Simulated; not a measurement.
# The band structure of RaF₂

RaF₂ (space group Fm3̄m, No. 225), a = 6.368 Å. The bands below were taken from a PBE calculation with spin–orbit coupling by the program (a plane-wave cutoff of 540 eV and 6 × 6 × 6 k-points). Dots are the computed points. Zero is the top of the valence band.

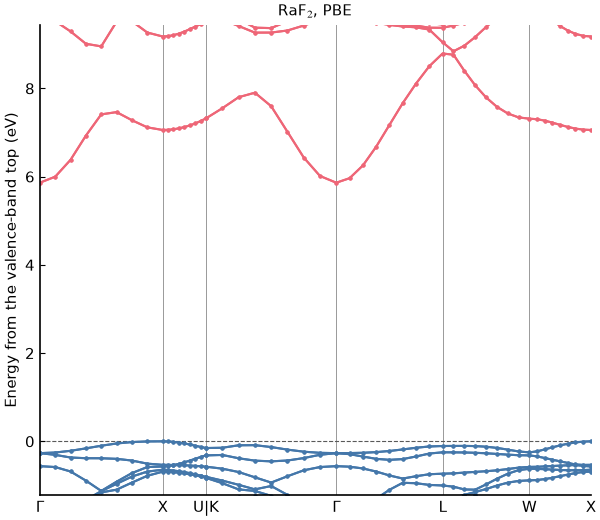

Along this path the valence-band top lies at X and the conduction-band bottom at Γ. The gap between them is 5.86 eV and indirect; the smallest vertical gap is 6.13 eV, at Γ. Gaps from PBE tend to fall short of measured ones, often by a third or more.

What the underlying runs cost (PBE, spin-orbit, RaF2, 3 atoms, k-mesh 6×6×6, cutoff 540 eV), all on 4 threads of Arm Neoverse V1, shared host:

| run | dense mesh | wall time |
| --- | --- | --- |
| SCF | – | 6.6 s |
| SCF, dense-mesh levels and bands, from a saved state | 14×14×14 | 44 s |
